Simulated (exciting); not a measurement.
# The Se K absorption edge of PbSe from the Bethe–Salpeter equation

PbSe (space group Cmcm, No. 63), with a = 4.310 Å, b = 12.268 Å and c = 4.450 Å. The absorbing Se atom has five Pb at 2.82 to 3.10 Å as nearest neighbours. The all-electron program exciting solved the Bethe–Salpeter equation for the Se K edge on LDA bands, with 40 empty bands on 3 × 3 × 3 k-points and a Lorentzian half width of 1.17 eV. The curves differ in how much of the interaction between the excited electron and the core hole they keep.

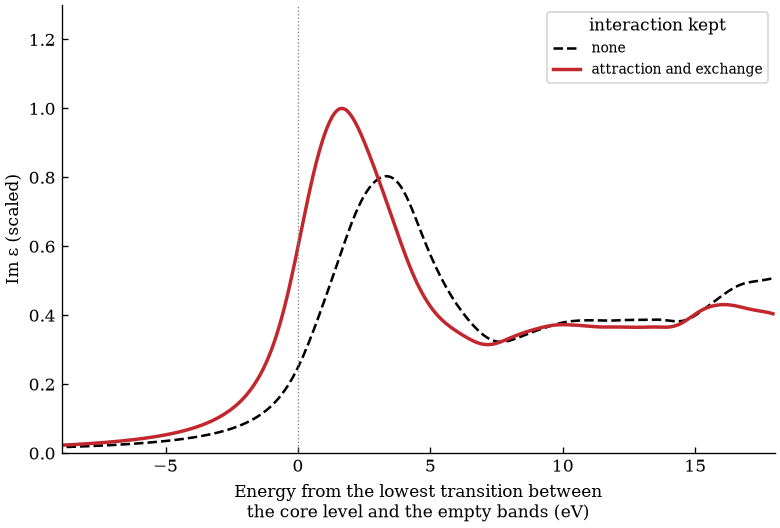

In the range drawn the curve without any interaction is highest at 3.3 eV, the one with the full interaction at 1.7 eV. Of the absorption drawn, the part below 3 eV rises from 24 to 38 %: the attraction between the electron and the hole moves weight down. The first bright line lies 0.2 eV below the plot's zero, too little on such a mesh to tell whether the core hole binds the electron. On 27 k-points such energies aren't converged. Leaving out the exchange part of the interaction changes the curve by at most 1 % of its height. Fine structure above the first lines is partly a ripple of the mesh. This is not the usual form of PbSe, which has the space group Fm3̄m.

Values given without a source come from calculations.

Measured cost of this study's runs, whether or not they are used above (exciting, LDA, LAPW, PbSe, 4 atoms, k-mesh 3×3×3), on shared hosts:

| run | empty bands | hardware | runs | wall time |
| --- | --- | --- | --- | --- |
| SCF | – | 4 MPI ranks of Arm Neoverse V1 | 2 | 39 to 42 s each |
| core-level BSE | 40 | 4 MPI ranks of Arm Neoverse V1 | 1 | 13 min |
| independent-particle core spectrum, from stored matrix elements | 40 | 4 threads of Arm Neoverse V1 | 1 | 3 s |
| core-level BSE without exchange, from stored matrix elements | 40 | 4 threads of Arm Neoverse V1 | 1 | 7.5 s |

Each time is that of one step. Some steps read the files of earlier runs, which need not all be listed here.
